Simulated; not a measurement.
# How WC reflects light

Qusongite (WC) in the hexagonal space group P6̄m2; a = 2.907 Å and c = 2.837 Å. The program computed the response with PBE, for independent particles, on a mesh of 18 × 18 × 15 k-points. The carriers enter as a Drude term with a damping of 0.05 eV, which is set by hand. The field points along the optic axis.

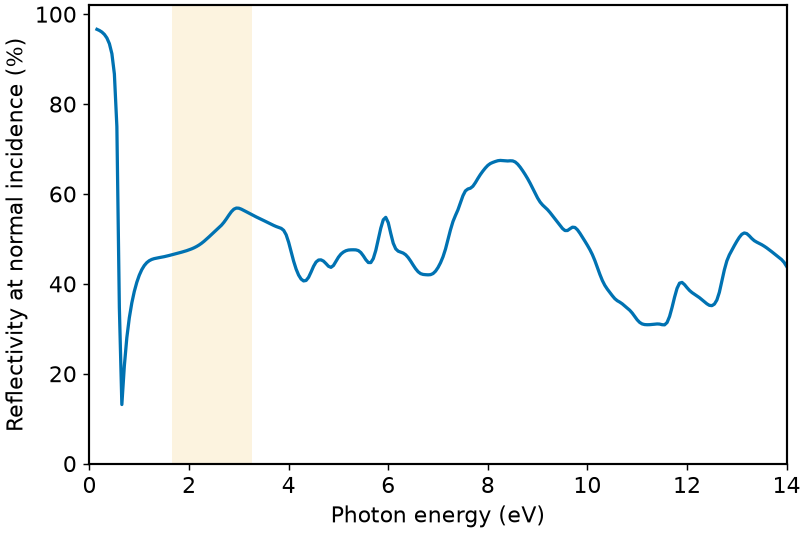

At 0.5 eV the metal reflects 87 % of the light. Within the visible range (shaded) the value runs between 47 and 57 %. The carriers alone would have a plasma energy of 3.2 eV; transitions between bands shape the curve as well.

Local fields are left out. Spin–orbit coupling, sizeable for W, isn't included.

Measured cost: 28 s on 4 threads of Intel Xeon Platinum 8559C (Emerald Rapids), shared host (SCF and optical response, PBE, WC, 2 atoms, k-mesh 12×12×11, cutoff 420 eV, dense mesh 18×18×15).
